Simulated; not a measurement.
# Collinear magnetic orders of Eu4Bi2O

Does Eu4Bi2O prefer parallel or opposed moments?

Method: PBEsol with U = 7.8 eV on Eu f; plane-wave spin-polarised DFT, collinear, default PAW files, self-consistent single point.

## Step 1: The structure

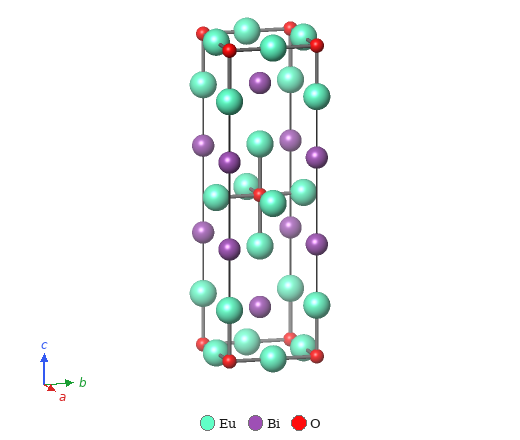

Start, viewed slightly off an axis; europium green, bismuth purple, oxygen red. This picture shows the conventional cell, with its axes. Some periodic images of atoms are drawn too.

## Step 2: Run 1 (ferro ++++)

The first start has every moment pointing the same way.

Input file input.yaml:

```yaml
crystal:
  lattice:
    - [-2.46710267, 2.46710267, 8.5716841]
    - [2.46710267, -2.46710267, 8.5716841]
    - [2.46710267, 2.46710267, -8.5716841]
  atoms:
    - { symbol: Eu, position: [0.0, 0.5, 0.5], spin: 7.0 }
    - { symbol: Eu, position: [0.5, 0.0, 0.5], spin: 7.0 }
    - { symbol: Eu, position: [0.83585341, 0.83585341, 0.0], spin: 7.0 }
    - { symbol: Eu, position: [0.16414659, 0.16414659, 0.0], spin: 7.0 }
    - { symbol: Bi, position: [0.63973925, 0.63973925, 0.0] }
    - { symbol: Bi, position: [0.36026075, 0.36026075, 0.0] }
    - { symbol: O, position: [0.0, 0.0, 0.0] }
magnetization:
  spin_polarized: true
kpoints:
  mp_grid: { grid: [12, 12, 12] }
hamiltonian:
  xc: pbesol
  hubbard:
    sites: [{ species: Eu, l: f, u_eff: 7.8 }]
    projectors: ortho-atomic
scf:
  occupations: { method: fermi_dirac, width: 0.05 }
  lower_state_search: "off"
checkpoint:
  write: ground.run
  compress: false
  write_wavefunctions: false
  write_every: 100000
output:
  write_density: true
  write_potential: true
  elf: true
  volumetric_format: npy
```

Started as:

```bash
> dft run input.yaml --threads 4 --pin off --max-ram 8192MiB --backend cpu --events-out ev --progress --plain --runs-dir out
```

Numbers of over 12 decimals in the logs are rounded to 6 here.

Output:

```text
basis.fft_grid_basis auto: the FFT boxes are laid along the combinations [[1, -1, 0], [0, 1, 0], [1, 0, 1]] of the cell's own vectors, 6.978, 9.255 and 4.934 Å long. The dense box has 48×64×36 points. Along the cell's own vectors, as sized, it would have 64×64×64, 2.37 times as many. Of the 16 symmetry operations that the crystal satisfies within crystal.symmetry.tolerance (time reversal apart; of a slab, those that  [...]
Engine: dft, x86_64-unknown-linux-gnu
Pseudopotentials: kind: paw
Pseudopotential: Eu, paw, valence charge 17, recommended cutoff 420 eV (normal), Eu.paw
Pseudopotential: Bi, paw, valence charge 15, recommended cutoff 420 eV (normal), Bi.paw
Pseudopotential: O, paw, valence charge 6, recommended cutoff 420 eV (normal), O.paw
Functional definition: PBEsol
  exchange = pbesol_x
  correlation = pbesol_c
Crystal: 7 atoms, lattice volume = 208.689 Å³
Basis set: ecut = 420 eV, 4105 PW (Γ), FFT grids on a1−a2, a2, a1+a3
Bands: 80, of which v1, the nominal top of the filled ones, is band 52 counted from 1 (51 counted from 0)
Symmetry: 16 space group operations
Space group: I4/mmm (ITA 139), of the structure as read, at distance tolerance 5.9e-5 Å
Magnetic group: BNS 139.531 (UNI 1191), of the structure as read, at distance tolerance 5.9e-5 Å
k-points: 163 of 1728
Non-local potential: Eu, projectors of the file, l = 0: 3, l = 1: 2, l = 2: 2, l = 3: 3
Non-local potential: Bi, projectors of the file, l = 0: 2, l = 1: 2, l = 2: 2, l = 3: 2
Non-local potential: O, projectors of the file, l = 0: 2, l = 1: 2, l = 2: 1
PAW form: soft (Blöchl's): semilocal exchange-correlation on the pseudo side does not see the compensation charge
PAW frozen core: Eu, regenerated for the run's functional, and the local potential with it (the file was generated under x = pbe(κ = 0.804, μ = 0.219515), c = pbe(β = 0.066725))
PAW frozen core: Bi, regenerated for the run's functional, and the local potential with it (the file was generated under x = pbe(κ = 0.804, μ = 0.219515), c = pbe(β = 0.066725))
PAW frozen core: O, regenerated for the run's functional, and the local potential with it (the file was generated under x = pbe(κ = 0.804, μ = 0.219515), c = pbe(β = 0.066725))
PAW one-centre angular grid: Eu, 590 points (default); XC on 64 Gauss nodes
PAW one-centre angular grid: Bi, 590 points (default); XC on 64 Gauss nodes
PAW one-centre angular grid: O, 110 points (default); XC on 64 Gauss nodes
Initial density: superposition of atomic densities (chi_scale 0.1, normalization cell, long waves kept (reshape's long-wave potential 0.79 eV rms))
Starting moments: Σ|m| = 28 μB on 4 of 7 sites
Initial wavefunctions: pseudopotential atomic-orbital guess
Functional: x = pbesol(κ = 0.804, μ = 0.123457), c = pbesol(β = 0.046)
SCF iter   1: F=—  HF=-59702.215969 eV  |F-HF|=—  |Δ(HF+E_count)|=         —  Δρ=2.81e-1 (↑2.81e-1 ↓2.17e-1)  dr2=1.43e1  dr2_m=1.17e2  M=28.002 μB ∫|m|=29.209 μB  β_m=1.00  ethr=3.10e-3  ⟨swp⟩=6.6  Hψ=108570  notcnv=0  defer=21
preconditioner: auto → Kerker (q_TF=auto, 2.429 Å⁻¹)  [metal: Δε(μ)=0.056 eV  Ē_g=16.706 eV  σ=0.050 eV  W_gap=0.25  n_scr=50 (ndim 8)  ℏωp=25.2 eV  f_vac=0.000  D(μ)=0.08/eV (n_scr^D=0)]
spin=Collinear: Kerker preconditioning applied to the charge; magnetization (m = ρ↑ − ρ↓) channel mixes plain (no charge-response kernel on spin).
SCF iter   2: F=—  HF=-59675.880222 eV  |F-HF|=—  |Δ(HF+E_count)|=    2.63e1  Δρ=4.90e-2 (↑4.90e-2 ↓2.24e-2)  dr2=5.39e0  dr2_m=2.02e0  M=28.000 μB ∫|m|=28.825 μB  β_m=1.00  ethr=3.10e-3  ⟨swp⟩=4.6  Hψ=72204  notcnv=0  defer=2506
preconditioner: auto → Resta (q_TF=auto, 2.429 Å⁻¹)  ε∞=3.3  [insulator: Δε(μ)=0.242 eV  Ē_g=16.674 eV  σ=0.050 eV  W_gap=0.83  n_scr=50 (ndim 8)  ℏωp=25.2 eV  f_vac=0.000  D(μ)=0.01/eV (n_scr^D=0)  ε∞_Penn≈3.3]
spin=Collinear: Resta preconditioning applied to the charge; magnetization (m = ρ↑ − ρ↓) channel mixes plain (no charge-response kernel on spin).
SCF iter   3: F=—  HF=-59685.920174 eV  |F-HF|=—  |Δ(HF+E_count)|=    1.00e1  Δρ=1.24e-2 (↑1.24e-2 ↓7.13e-3)  dr2=1.27e0  dr2_m=4.53e-2  M=28.000 μB ∫|m|=28.693 μB  β_m=1.00  ethr=3.10e-3  ⟨swp⟩=6.2  Hψ=74111  notcnv=0  defer=2786
SCF iter   4: F=—  HF=-59696.565684 eV  |F-HF|=—  |Δ(HF+E_count)|=    1.06e1  Δρ=5.09e-3 (↑5.09e-3 ↓4.81e-3)  dr2=1.23e-1  dr2_m=3.03e-2  M=28.000 μB ∫|m|=28.677 μB  β_m=0.30  ethr=1.22e-3  ⟨swp⟩=6.6  Hψ=69111  notcnv=0  defer=3155
SCF iter   5: F=—  HF=-59703.942783 eV  |F-HF|=—  |Δ(HF+E_count)|=    7.38e0  Δρ=6.16e-3 (↑2.02e-3 ↓6.16e-3)  dr2=6.65e-2  dr2_m=2.67e-2  M=28.000 μB ∫|m|=28.652 μB  β_m=0.30  ethr=1.18e-4  ⟨swp⟩=5.5  Hψ=59642  notcnv=0  defer=2978
Mixer restart at iter 5: flushing history
spin-set hold released at iteration 5 (site moments contracting): the magnetisation degrees of freedom join the quasi-Newton model from the next iteration; the mixer history was flushed
SCF iter   6: F=—  HF=-59706.559088 eV  |F-HF|=—  |Δ(HF+E_count)|=    2.62e0  Δρ=5.90e-3 (↑3.22e-3 ↓5.90e-3)  dr2=2.24e-2  dr2_m=3.83e-2  M=28.000 μB ∫|m|=28.635 μB  β_m=0.61  ethr=6.39e-5  ⟨swp⟩=5.6  Hψ=58902  notcnv=0  defer=3140
SCF iter   7: F=—  HF=-59709.216829 eV  |F-HF|=—  |Δ(HF+E_count)|=    2.66e0  Δρ=2.03e-3 (↑1.70e-3 ↓2.03e-3)  dr2=3.94e-3  dr2_m=5.96e-3  M=28.000 μB ∫|m|=28.622 μB  β_m=0.65  ethr=2.15e-5  ⟨swp⟩=6.2  Hψ=68380  notcnv=0  defer=3136
SCF iter   8: F=—  HF=-59709.228656 eV  |F-HF|=—  |Δ(HF+E_count)|=   1.18e-2  Δρ=1.59e-3 (↑1.59e-3 ↓7.89e-4)  dr2=3.41e-3  dr2_m=2.14e-3  M=28.000 μB ∫|m|=28.621 μB  β_m=0.69  ethr=3.79e-6  ⟨swp⟩=4.8  Hψ=53789  notcnv=0  defer=3072
SCF iter   9: F=—  HF=-59709.228600 eV  |F-HF|=—  |Δ(HF+E_count)|=   5.63e-5  Δρ=4.94e-4 (↑4.94e-4 ↓4.27e-4)  dr2=8.91e-4  dr2_m=1.78e-4  M=28.000 μB ∫|m|=28.628 μB  β_m=0.63  ethr=3.28e-6  ⟨swp⟩=3.7  Hψ=48035  notcnv=0  defer=2915
SCF iter  10: F=—  HF=-59709.228503 eV  |F-HF|=—  |Δ(HF+E_count)|=   9.64e-5  Δρ=1.23e-4 (↑9.61e-5 ↓1.23e-4)  dr2=6.47e-5  dr2_m=5.25e-6  M=28.000 μB ∫|m|=28.628 μB  β_m=0.53  ethr=8.57e-7  ⟨swp⟩=2.5  Hψ=40761  notcnv=0  defer=2889
SCF iter  11: F=—  HF=-59709.228616 eV  |F-HF|=—  |Δ(HF+E_count)|=   1.13e-4  Δρ=4.24e-5 (↑1.99e-5 ↓4.24e-5)  dr2=5.34e-6  dr2_m=8.11e-7  M=28.000 μB ∫|m|=28.629 μB  β_m=0.77  ethr=6.22e-8  ⟨swp⟩=2.2  Hψ=39973  notcnv=0  defer=2886
SCF iter  12: F=—  HF=-59709.228618 eV  |F-HF|=—  |Δ(HF+E_count)|=   1.99e-6  Δρ=1.10e-5 (↑1.10e-5 ↓1.00e-5)  dr2=1.47e-6  dr2_m=8.58e-8  M=28.000 μB ∫|m|=28.629 μB  β_m=0.73  ethr=5.14e-9  ⟨swp⟩=2.2  Hψ=35829  notcnv=0  defer=2882
iter 13 met the thresholds in force, and the SCF goes on: an eigenvalue changes by 0.59 meV, over its tolerance of 0.50 meV (output.eigenvalues, Limitations)
SCF iter  13: F=-59709.228618 eV  HF=-59709.228618 eV  |F-HF|=5.68e-9  |Δ(HF+E_count)|=   1.26e-8  Δρ=2.60e-6 (↑2.37e-6 ↓2.60e-6)  dr2=6.15e-8  dr2_m=4.27e-9  M=28.000 μB ∫|m|=28.630 μB  β_m=0.87  ethr=9.62e-11  ⟨swp⟩=19.4  Hψ=173854  notcnv=0
iter 14 met the thresholds in force, and the SCF goes on: an eigenvalue changes by 1.10 meV, over its tolerance of 0.50 meV (output.eigenvalues, Limitations)
SCF iter  14: F=-59709.228618 eV  HF=-59709.228618 eV  |F-HF|=5.88e-8  |Δ(HF+E_count)|=   3.90e-8  Δρ=3.50e-6 (↑3.50e-6 ↓1.29e-6)  dr2=4.89e-8  dr2_m=4.59e-9  M=28.000 μB ∫|m|=28.630 μB  β_m=1.00  ethr=5.91e-11  ⟨swp⟩=2.9  Hψ=78484  notcnv=0
Mixer restart at iter 14: flushing history
SCF iter  15: F=-59709.228618 eV  HF=-59709.228618 eV  |F-HF|=6.92e-7  |Δ(HF+E_count)|=   1.35e-7  Δρ=8.85e-6 (↑8.85e-6 ↓2.35e-6)  dr2=6.21e-7  dr2_m=2.68e-8  M=28.000 μB ∫|m|=28.630 μB  β_m=1.00  ethr=4.70e-11  ⟨swp⟩=3.0  Hψ=42778  notcnv=0  κ⁻¹=1.0e0(r=1)
SCF iter  16: F=-59709.228618 eV  HF=-59709.228618 eV  |F-HF|=2.89e-8  |Δ(HF+E_count)|=   1.41e-7  Δρ=1.45e-6 (↑1.45e-6 ↓5.68e-7)  dr2=3.22e-8  dr2_m=5.92e-10  M=28.000 μB ∫|m|=28.630 μB  ethr=4.70e-11  ⟨swp⟩=2.7  Hψ=86450  notcnv=0
SCF 1 converged in 16 iterations: F = -59709.228618 eV  dr2 = 3.22e-8
  greatest PAW one-centre occupation: 1.000 electrons in one spin orbital (limit 2), on the Eu atom at site 1 (counted from 0), in its partial waves of l = 0
SCF converged after 16 iterations
an eigenvalue changed by more than its tolerance at an iteration that met the thresholds in force, so the SCF went on 2 times, its first undamped step at iteration 14: the last check found none over its tolerance
Magnetization: 28.0001 μB (66.0000 up, 38.0000 down)
Absolute magnetization: 28.6336 μB (∫|ρ↑−ρ↓|, with the PAW one-centre terms)
Spin contamination: 0.0536 ħ² per cell (⟨S²⟩ above its minimum at these occupations)
Per-site moments (μB) at R_I (Å): [(6.729721, 1.017679851375), (6.729721, 1.017679851375), (6.866481, 1.160785), (6.866481, 1.160785), (-0.091842, 1.386849), (-0.091842, 1.386849), (-0.092300, 1.017679851375)]
Free energy (F): -59709.228618 eV
Harris-Foulkes:  -59709.228618 eV  (|F-HF|=2.89e-8)
Internal energy: -59709.228034 eV  (E = F + TS)
E sigma→0 (E₀):  -59709.228326 eV
Entropy (-TS):   -0.000584 eV (-0.083 meV/atom)
Fermi energy:    10.814462 eV
--- Per-component energies (eV) ---
  E_band       = -254.114006
  E_kinetic    = 2182.753737
  E_local      = -11975.101113  (includes V_loc(G=0)·N_el)
  E_nonlocal   = 3110.014277
  E_hartree    = 4627.535294
  E_xc         = -1071.846586
  E_vxc        = -1185.201982  (∫ρ·V_xc dr)
  E_hubbard    = 0.717437  (on-site DFT+U / exact-exchange correction)
  E_vhub       = -107.322639  (the Hubbard potential's part of the band-sum identity)
  E_paw        = -46342.731495  (= ΣΔE_a)
  E_vpaw       = -1534.330323  (= ΣTr[D̂ρ^β])
  E_aug_tail   = 0.001445  (compensation charges beyond the density's cutoff)
  E_ewald      = -10243.133148
  E_core_change = 2.562117  (= ΣΔE_core)
  E_smearing   = -0.000584  (= −TS)
  E_closure    = 0.000000  (closes the sum)
  Σ components = -59709.228618   (vs F -59709.228618, Δ=0.00e0)
--- Band table (eV; the first three rows and the last of 326) ---
  k-point 0 ↑: bands = [... 48 lower, 8.1889, 8.1889, 8.1992, 8.3167, 8.3167, 8.3248, 8.3892, 8.4018, ... 24 higher]
  k-point 1 ↑: bands = [... 48 lower, 8.1823, 8.1958, 8.2011, 8.3108, 8.3204, 8.3208, 8.3833, 8.3873, ... 24 higher]
  k-point 2 ↑: bands = [... 48 lower, 8.1581, 8.2038, 8.2158, 8.2998, 8.3045, 8.3330, 8.3610, 8.3666, ... 24 higher]
  k-point 162 ↓: bands = [... 48 lower, 14.1200, 15.0734, 15.5028, 15.8827, 15.9641, 16.0775, 16.0775, 17.3756, ... 24 higher]
Occupation matrices written to <dir>
```

Elapsed: 1.8 min, on 4 threads of Intel Xeon 6975P-C (Granite Rapids), shared host; peak memory 4.1 GiB; 6.4 min of CPU time.

Reading the cycles: dr2 is the Hartree energy of the density residual (eV), the measure of convergence; HF is the Harris–Foulkes estimate of the energy, which meets the free energy F at convergence.

Site moment by atom:

```tsv
atom	site moment (μB)
Eu1	6.73
Eu2	6.73
Eu3	6.87
Eu4	6.87
Bi5	-0.09
Bi6	-0.09
O7	-0.09
```

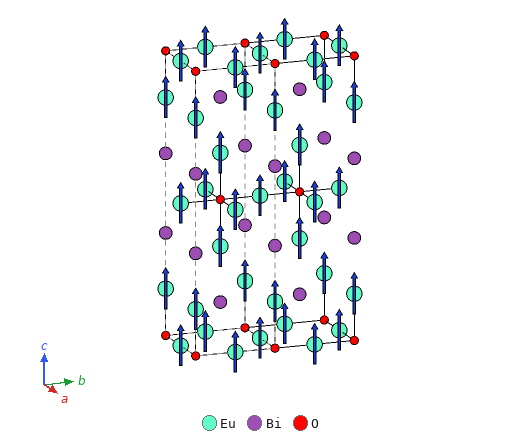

Site moment as arrows, the longest 6.87 μB. Up and down stand for the sign. Arrows give size and sign along the axis of quantisation, drawn up and down the page. 1×2×1 conventional cells are drawn. Some periodic images of atoms are drawn too.

The run ends ferromagnetic, with moments up to 6.87 μB.

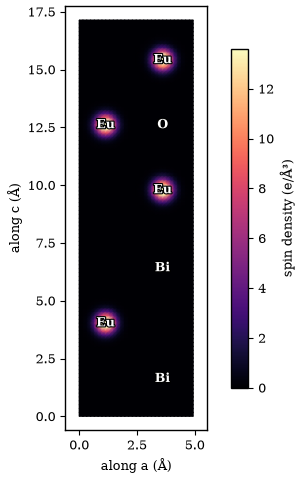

Spin density in the ac plane of the conventional cell at fractional y = 0.000, with atoms of Eu and Bi and O within 0.2 Å of it. The map starts off the cell's origin, so that atoms lie inside it.

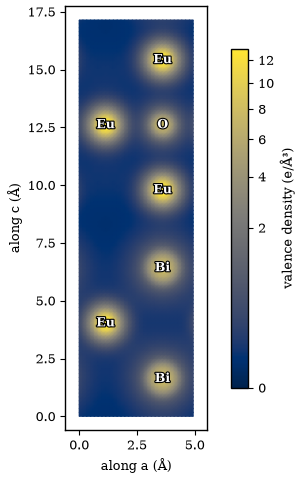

Valence density in the ac plane of the conventional cell at fractional y = 0.000, with atoms of Eu and Bi and O within 0.2 Å of it. It is the smooth field of the valence electrons, not physical close to the nuclei. The map starts off the cell's origin, so that atoms lie inside it. The colour scale is stretched toward low values.

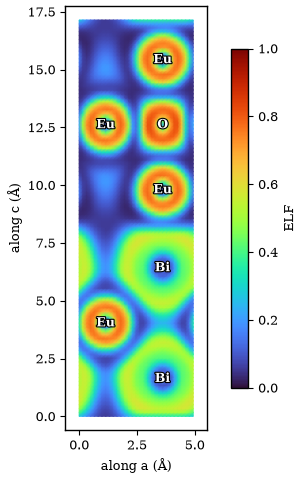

ELF in the ac plane of the conventional cell at fractional y = 0.000, with atoms of Eu and Bi and O within 0.2 Å of it. It is the smooth field of the valence electrons, not physical close to the nuclei. The map starts off the cell's origin, so that atoms lie inside it.

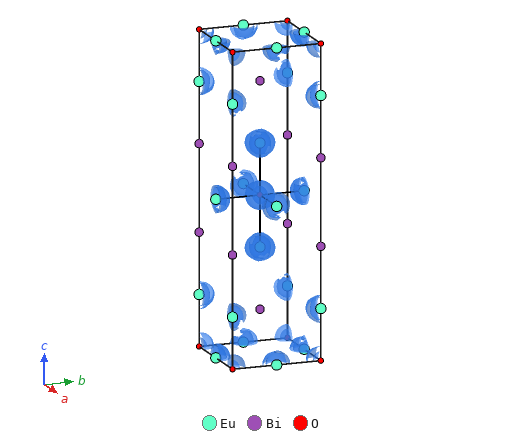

Surface of ELF = 0.75.

## Step 3: Order 2, typed as antiferro +−+−

Now an order with opposed moments, at the same cutoff and smearing.

input.yaml, the sections that differ from step 2:

```yaml
crystal:
  lattice:
    - [-2.46710267, 2.46710267, 8.5716841]
    - [2.46710267, -2.46710267, 8.5716841]
    - [2.46710267, 2.46710267, -8.5716841]
  atoms:
    - { symbol: Eu, position: [0.0, 0.5, 0.5], spin: 7.0 }
    - { symbol: Eu, position: [0.5, 0.0, 0.5], spin: -7.0 }
    - { symbol: Eu, position: [0.83585341, 0.83585341, 0.0], spin: 7.0 }
    - { symbol: Eu, position: [0.16414659, 0.16414659, 0.0], spin: -7.0 }
    - { symbol: Bi, position: [0.63973925, 0.63973925, 0.0] }
    - { symbol: Bi, position: [0.36026075, 0.36026075, 0.0] }
    - { symbol: O, position: [0.0, 0.0, 0.0] }
# magnetization, kpoints, hamiltonian, scf, checkpoint: as in step 2
# output: removed
```

Output:

```text
[...]
Crystal: 7 atoms, lattice volume = 208.689 Å³
Basis set: ecut = 420 eV, 4105 PW (Γ), FFT grids on a1+a3, a2+a3, a3
Bands: 80, of which v1, the nominal top of the filled ones, is band 52 counted from 1 (51 counted from 0)
Symmetry: 4 space group operations
[...]
k-points: 280 of 1728 (time reversal used)
[...]
Starting moments: Σ|m| = 28 μB on 4 of 7 sites
Starting magnetic order: altermagnet, d-wave, planar spin-momentum locking; spin-degenerate planes through Γ normal to [1 -1 0], [1 1 2] of the run's lattice
[...]
SCF iter   1: F=—  HF=-59702.799716 eV  |F-HF|=—  |Δ(HF+E_count)|=         —  Δρ=2.51e-1 (↑2.51e-1 ↓2.51e-1)  dr2=1.45e1  dr2_m=1.18e2  M=-0.000 μB ∫|m|=28.836 μB  β_m=1.00  ethr=3.10e-3  ⟨swp⟩=6.0  Hψ=185425  notcnv=0  defer=2026
[...]
SCF iter  13: F=-59709.197314 eV  HF=-59709.197314 eV  |F-HF|=6.21e-9  |Δ(HF+E_count)|=   5.17e-8  Δρ=1.98e-6 (↑1.98e-6 ↓1.98e-6)  dr2=3.98e-8  dr2_m=1.89e-9  M=-0.000 μB ∫|m|=28.327 μB  ethr=9.62e-11  ⟨swp⟩=26.1  Hψ=368079  notcnv=0
SCF 1 converged in 13 iterations: F = -59709.197314 eV  dr2 = 3.98e-8
[...]
SCF converged after 13 iterations
Magnetization: -0.0000 μB (52.0000 up, 52.0000 down)
Absolute magnetization: 28.3305 μB (∫|ρ↑−ρ↓|, with the PAW one-centre terms)
[...]
Per-site moments (μB) at R_I (Å): [(6.726033, 1.017679851375), (-6.726033, 1.017679851375), (6.869399, 1.160785), (-6.869399, 1.160785), (0.027372, 1.386849), (-0.027372, 1.386849), (6.55401874533209e-10, 1.017679851375)]
Free energy (F): -59709.197314 eV
[...]
Internal energy: -59709.197091 eV  (E = F + TS)
E sigma→0 (E₀):  -59709.197202 eV
Entropy (-TS):   -0.000223 eV (-0.032 meV/atom)
Fermi energy:    10.825316 eV
[...]
Occupation matrices written to <dir>
```

Wall time 2.6 min (4 threads); peak memory 7.1 GiB; 10 min of CPU time.

Site moment by atom:

```tsv
atom	site moment (μB)
Eu1	6.73
Eu2	-6.73
Eu3	6.87
Eu4	-6.87
Bi5	0.03
Bi6	-0.03
O7	0.00
```

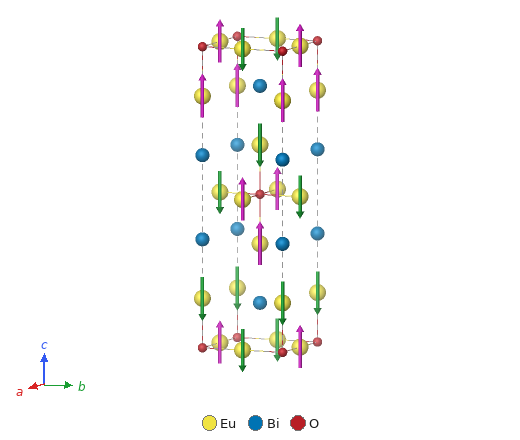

Site moment as arrows, the longest 6.87 μB. Up and down stand for the sign. Arrows give size and sign along the axis of quantisation, drawn up and down the page. The two directions have two colours. Some periodic images of atoms are drawn too.

The run ends antiferromagnetic, with moments up to 6.87 μB, 4.47 meV an atom above the first run in free energy.

## Step 4: Order 3, typed as antiferro ++−−

A self-consistent run from these starting moments shows which magnetic state they lead to.

Edit input.yaml of step 3 so:

```diff
@@ -7,4 +7,4 @@
     - { symbol: Eu, position: [0.0, 0.5, 0.5], spin: 7.0 }
-    - { symbol: Eu, position: [0.5, 0.0, 0.5], spin: -7.0 }
-    - { symbol: Eu, position: [0.83585341, 0.83585341, 0.0], spin: 7.0 }
+    - { symbol: Eu, position: [0.5, 0.0, 0.5], spin: 7.0 }
+    - { symbol: Eu, position: [0.83585341, 0.83585341, 0.0], spin: -7.0 }
     - { symbol: Eu, position: [0.16414659, 0.16414659, 0.0], spin: -7.0 }
```

Output:

```text
[...]
Crystal: 7 atoms, lattice volume = 208.689 Å³
Basis set: ecut = 420 eV, 4105 PW (Γ), FFT grids on a1+a3, a2+a3, a3
Bands: 80, of which v1, the nominal top of the filled ones, is band 52 counted from 1 (51 counted from 0)
Symmetry: 16 space group operations
[...]
k-points: 163 of 1728
[...]
Starting moments: Σ|m| = 28 μB on 4 of 7 sites
[...]
Per-site moments (μB) at R_I (Å): [(6.736825, 1.017679851375), (6.736825, 1.017679851375), (-6.869115, 1.160785), (-6.869115, 1.160785), (0.00369347, 1.386849), (0.00369347, 1.386849), (-0.044311, 1.017679851375)]
Free energy (F): -59709.222733 eV
[...]
Internal energy: -59709.222469 eV  (E = F + TS)
E sigma→0 (E₀):  -59709.222601 eV
Entropy (-TS):   -0.000264 eV (-0.038 meV/atom)
Fermi energy:    10.832794 eV
[...]
Occupation matrices written to <dir>
[key lines of the parts left out:]
SCF converged after 13 iterations
Magnetization: -0.0013 μB (51.9994 up, 52.0006 down)
```

The job ended after 56 s (4 threads; peak memory 4.2 GiB; 3.7 min of CPU time).

(Continued in part 2 of 2.)

[Logs and program files are shortened in this print: banners, set-up blocks, solver, clock and traceback lines can be left out without a mark of their own.]

[Logs are printed without paths, hosts, clocks, repeated set-up lines and the standing remarks that a program may print on its own settings, such as how far it seeks lower states.]

[Hosts, paths, dates, database ids (printed as entryN), source tags and the programs' standing remarks are cut or masked in the printed files.]

[Where a cell is said to come from a database of computed structures, the database is the Materials Project.]
